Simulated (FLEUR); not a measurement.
# A series of single points on Ti$_{2}$CN

System: Ti$_{2}$CN (4 atoms in the cell).
Method: Kohn-Sham DFT of a periodic cell, r2SCAN, all-electron, no spin polarisation (FLEUR MaX-R8.1 (later development tree)).

The 5 runs differ only in the geometry, by an even scaling of the cell at fixed fractional positions. The structure derives from a Materials Project entry.

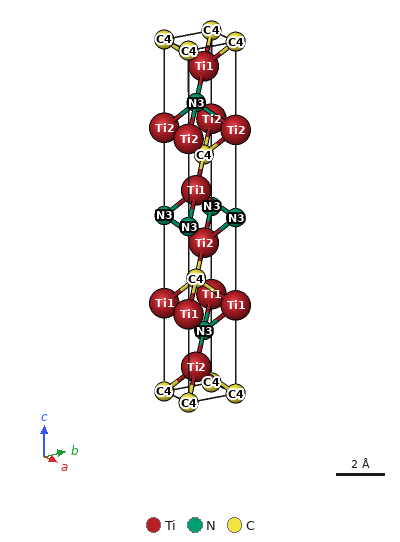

Figure 1. The structure of run 3 (ball-and-stick view of the cell 3 times as large as that of the calculation, set on its symmetry axes, seen slightly off an axis; atoms are numbered from 1 in the order of the input).

### Input of run 3
```
<?xml version="1.0" encoding="UTF-8" standalone="no"?>
<fleurInput fleurInputVersion="0.39">
   <comment>
      Ti2CN                                                                                               
   </comment>
   <calculationSetup>
      <cutoffs Kmax="4.78" Gmax="14.8" GmaxXC="14.8" numbands="0"/>
      <scfLoop itmax="80" minDistance="0.0001" maxIterBroyd="30" imix="Anderson" alpha="0.05" precondParam="0.0" spinf="2.0" sdNocoIR="T"/>
      <coreElectrons ctail="F" frcor="F" kcrel="0" coretail_lmax="0"/>
      <xcFunctional name="LibXC" relativisticCorrections="F">
         <LibXCName exchange="mgga_x_r2scan" correlation="mgga_c_r2scan"/>
         <AuxGGA exchange="117" correlation="130"/>
      </xcFunctional>
      <magnetism jspins="1"/>
      <soc l_soc="F" theta="0.0" phi="0.0" spav="F"/>
      <expertModes spex="0" secvar="F"/>
      <geometryOptimization l_f="F" forcealpha="1.0" forcemix="BFGS" epsdisp="0.00001" epsforce="0.00001"/>
      <ldaU l_linMix="F" mixParam="0.05" spinf="1.0"/>
   </calculationSetup>
   <cell>
      <bzIntegration valenceElectrons="33.0" mode="hist" fermiSmearingEnergy="0.00183747">
         <kPointListSelection listName="default-1"/>
         <!-- k-points included here -->
         <xi:include xmlns:xi="http://www.w3.org/2001/XInclude" href="kpts.xml"> </xi:include>
      </bzIntegration>
      <!-- symmetry operations included here -->
      <xi:include xmlns:xi="http://www.w3.org/2001/XInclude" href="sym.xml"> </xi:include>
      <bulkLattice scale="1.0000000000">
         <bravaisMatrix>
            <row-1>    2.8603348494476477     1.6514150953266769     9.3645913019878453</row-1>
            <row-2>   -2.8603348494476477     1.6514150953266769     9.3645913019878453</row-2>
            <row-3>    0.0000000000000000    -3.3028301906533537     9.3645913019878453</row-3>
         </bravaisMatrix>
      </bulkLattice>
   </cell>
   <atomSpecies>
      <species name="Titanium (Ti)" element="Ti" atomicNumber="22">
         <mtSphere radius="2.05" gridPoints="701" logIncrement="0.017"/>
         <atomicCutoffs lmax="8" lnonsphr="8"/>
         <electronConfig flipSpins="F">
            <coreConfig>(1s1/2) (2s1/2) (2p1/2) (2p3/2)</coreConfig>
            <valenceConfig>(3s1/2) (3p1/2) (3p3/2) (4s1/2) (3d3/2) (3d5/2)</valenceConfig>
            <stateOccupation state="(3d3/2)" spinUp="0.400000" spinDown="0.400000"/>
            <stateOccupation state="(3d5/2)" spinUp="0.600000" spinDown="0.600000"/>
         </electronConfig>
         <energyParameters s="4" p="4" d="3" f="4"/>
         <lo type="SCLO" l="0" n="3" eDeriv="0"/>
         <lo type="SCLO" l="1" n="3" eDeriv="0"/>
         <lo type="SCLO" l="1" n="3" eDeriv="1"/>
         <lo type="SCLO" l="2" n="3" eDeriv="2"/>
         <lo type="SCLO" l="3" n="4" eDeriv="2"/>
      </species>
      <species name="Nitrogen (N)" element="N" atomicNumber="7">
         <mtSphere radius="1.59" gridPoints="543" logIncrement="0.019"/>
         <atomicCutoffs lmax="8" lnonsphr="8"/>
         <electronConfig flipSpins="F">
            <coreConfig>(1s1/2)</coreConfig>
            <valenceConfig>(2s1/2) (2p1/2) (2p3/2)</valenceConfig>
            <stateOccupation state="(2p1/2)" spinUp="0.500000" spinDown="0.500000"/>
            <stateOccupation state="(2p3/2)" spinUp="1.000000" spinDown="1.000000"/>
         </electronConfig>
         <energyParameters s="2" p="2" d="3" f="4"/>
         <lo type="SCLO" l="0" n="2" eDeriv="2"/>
         <lo type="SCLO" l="1" n="2" eDeriv="2"/>
         <lo type="SCLO" l="2" n="3" eDeriv="2"/>
      </species>
      <species name="Carbon (C)" element="C" atomicNumber="6">
         <mtSphere radius="1.57" gridPoints="537" logIncrement="0.019"/>
         <atomicCutoffs lmax="8" lnonsphr="8"/>
         <electronConfig flipSpins="F">
            <coreConfig>(1s1/2)</coreConfig>
            <valenceConfig>(2s1/2) (2p1/2) (2p3/2)</valenceConfig>
            <stateOccupation state="(2p1/2)" spinUp="0.333333" spinDown="0.333333"/>
            <stateOccupation state="(2p3/2)" spinUp="0.666667" spinDown="0.666667"/>
         </electronConfig>
         <energyParameters s="2" p="2" d="3" f="4"/>
         <lo type="SCLO" l="0" n="2" eDeriv="2"/>
         <lo type="SCLO" l="1" n="2" eDeriv="2"/>
         <lo type="SCLO" l="2" n="3" eDeriv="2"/>
      </species>
   </atomSpecies>
   <atomGroups>
      <atomGroup species="Titanium (Ti)">
         <relPos label="                   1">.2507665800 .2507665800 .2507665800</relPos>
         <relPos label="                   2">-.2507665800 -.2507665800 -.2507665800</relPos>
         <force calculate="T" relaxXYZ="TTT"/>
      </atomGroup>
      <atomGroup species="Nitrogen (N)">
         <relPos label="                   3">1.000/2.000 1.000/2.000 1.000/2.000</relPos>
         <force calculate="T" relaxXYZ="TTT"/>
      </atomGroup>
      <atomGroup species="Carbon (C)">
         <relPos label="                   4">.0000000000 .0000000000 .0000000000</relPos>
         <force calculate="T" relaxXYZ="TTT"/>
      </atomGroup>
   </atomGroups>
   <output dos="F" band="F" slice="F">
      <checks vchk="F" cdinf="F"/>
      <bandDOS minEnergy="-.5*Htr" maxEnergy="0.5*Htr" sigma="0.015" storeEVData="T"/>
      <vacuumDOS vacdos="F" integ="F" star="F" nstars="0" locx1="0.0" locy1="0.0" locx2="0.0" locy2="0.0" nstm="0" tworkf="0.0"/>
      <unfoldingBand unfoldBand="F" supercellX="1" supercellY="1" supercellZ="1"/>
      <plotting iplot="0" polar="F">
         <plot TwoD="T" vec1="  1.0  0.0  0.0" vec2="  0.0  1.0  0.0" vec3="  0.0  0.0  1.0" zero="  0.0  0.0  0.0" file="plot"/>
      </plotting>
      <chargeDensitySlicing numkpt="0" minEigenval="0.0" maxEigenval="0.0" nnne="0" pallst="F"/>
      <specialOutput eonly="F"/>
      <moessbauerParams electricFieldGradient="T" isomerShift="T" coreHyperfine="T" valenceHyperfine="T"/>
      <magneticCircularDichroism mcd="F" energyLo="-10.0" energyUp="0.0"/>
   </output>
  <!-- We include the file relax.xml here to enable relaxations (see documentation) -->
  <xi:include xmlns:xi="http://www.w3.org/2001/XInclude" href="relax.xml"> <xi:fallback/> </xi:include>
</fleurInput>
```

Command:
```bash
inpgen -f crystal.txt -profile fastHighL; fleur_MPI
```

Lattice vectors (Å) and fractional positions of run 3:
```
   1.513624    0.873891    4.955528
  -1.513624    0.873891    4.955528
   0.000000   -1.747782    4.955528
Ti  0.250767  0.250767  0.250767
Ti  0.749233  0.749233  0.749233
N   0.500000  0.500000  0.500000
C   0.000000  0.000000  0.000000
```

Run 2 has the same physical settings and fractional positions; its lattice vectors (Å) are:
```
   1.493167    0.862080    4.888553
  -1.493167    0.862080    4.888553
   0.000000   -1.724161    4.888553
```

### Results, with one run withheld

```csv
run,volume per atom (Å³),"free energy per atom, from the lowest run given (meV)"
1,9.242,29.96
2,9.439,?
3,9.832,0.00
4,10.226,15.35
5,10.422,31.64
```

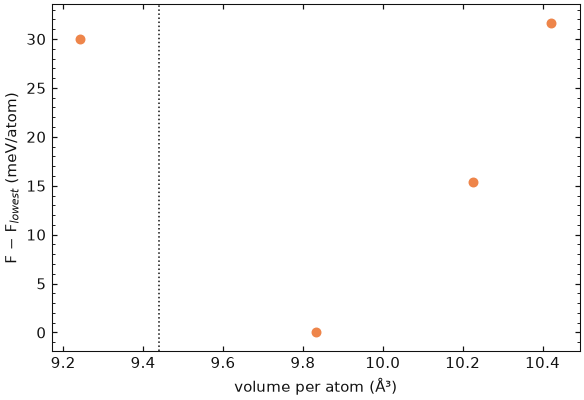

Figure 2. Free energy per atom of the runs given; the dotted line marks run 2.

What should run 2 give?

A quadratic polynomial in V^(−2/3) (the Birch–Murnaghan form), fitted to the 4 runs given, misses them by at most 0.02 meV per atom. With x = V^(−2/3) − 0.21670 Å⁻², it reads F = 1.0994 − 1413.4 x + 4.0482e+05 x² (meV per atom). At run 2 it gives 11.90 meV per atom, and the run itself gives 11.91. The fit has its minimum at 9.795 Å³ per atom, where V d²F/dV² gives 281 GPa. Cell shape and fractional positions are held, so this is the stiffness under even scaling; the relaxed bulk modulus wasn't computed.

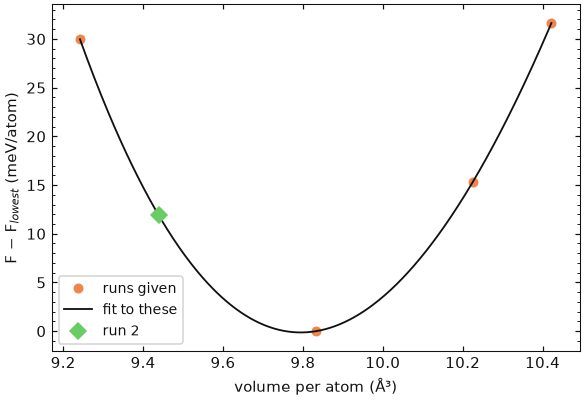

Figure 3. The fit and the withheld run.

### End of the output (run 2)
```
[...]
The functional 'Hammer, Hansen, and Norskov' is an exchange functional, it belongs to the 'GGA' family and is defined in the reference(s):
[1] B. Hammer, L. B. Hansen, and J. K. Nørskov.,  Phys. Rev. B 59, 7413 (1999)
The functional 'Perdew, Burke & Ernzerhof' is a correlation functional, it belongs to the 'GGA' family and is defined in the reference(s):
[1] J. P. Perdew, K. Burke, and M. Ernzerhof.,  Phys. Rev. Lett. 77, 3865 (1996)
[2] J. P. Perdew, K. Burke, and M. Ernzerhof.,  Phys. Rev. Lett. 78, 1396 (1997)
 Using same functional for VXC and EXC
Nuclear radius smaller than smallest radial mesh point for atom type 3 -- skipping its core isomer shift
Nuclear radius smaller than smallest radial mesh point for atom type 3 -- skipping its isomer shift

 Iteration:    16   Distance:       0.00019592 me/bohr^3
The functional 'Hammer, Hansen, and Norskov' is an exchange functional, it belongs to the 'GGA' family and is defined in the reference(s):
[1] B. Hammer, L. B. Hansen, and J. K. Nørskov.,  Phys. Rev. B 59, 7413 (1999)
The functional 'Perdew, Burke & Ernzerhof' is a correlation functional, it belongs to the 'GGA' family and is defined in the reference(s):
[1] J. P. Perdew, K. Burke, and M. Ernzerhof.,  Phys. Rev. Lett. 77, 3865 (1996)
[2] J. P. Perdew, K. Burke, and M. Ernzerhof.,  Phys. Rev. Lett. 78, 1396 (1997)
 Using same functional for VXC and EXC
Nuclear radius smaller than smallest radial mesh point for atom type 3 -- skipping its core isomer shift
Nuclear radius smaller than smallest radial mesh point for atom type 3 -- skipping its isomer shift

 Iteration:    17   Distance:       0.00017670 me/bohr^3
The functional 'Hammer, Hansen, and Norskov' is an exchange functional, it belongs to the 'GGA' family and is defined in the reference(s):
[1] B. Hammer, L. B. Hansen, and J. K. Nørskov.,  Phys. Rev. B 59, 7413 (1999)
The functional 'Perdew, Burke & Ernzerhof' is a correlation functional, it belongs to the 'GGA' family and is defined in the reference(s):
[1] J. P. Perdew, K. Burke, and M. Ernzerhof.,  Phys. Rev. Lett. 77, 3865 (1996)
[2] J. P. Perdew, K. Burke, and M. Ernzerhof.,  Phys. Rev. Lett. 78, 1396 (1997)
 Using same functional for VXC and EXC
Nuclear radius smaller than smallest radial mesh point for atom type 3 -- skipping its core isomer shift
Nuclear radius smaller than smallest radial mesh point for atom type 3 -- skipping its isomer shift

 Iteration:    18   Distance:       0.00004563 me/bohr^3

 ********************************************************************
 Run finished successfully
 Stop message:
   all done
 ********************************************************************
```

Notes: The cell holds an odd number of electrons but the run has no spin polarisation, so it comes out as a metal.

Timing: 5 timed runs behind this (r2SCAN equation of state; inputs of 4 atoms) needed 6.6 to 9.2 min of wall time each (median 8.3 min), on one thread of Intel Xeon Platinum 8259CL (Skylake/Cascade Lake). The hosts were shared with other jobs.
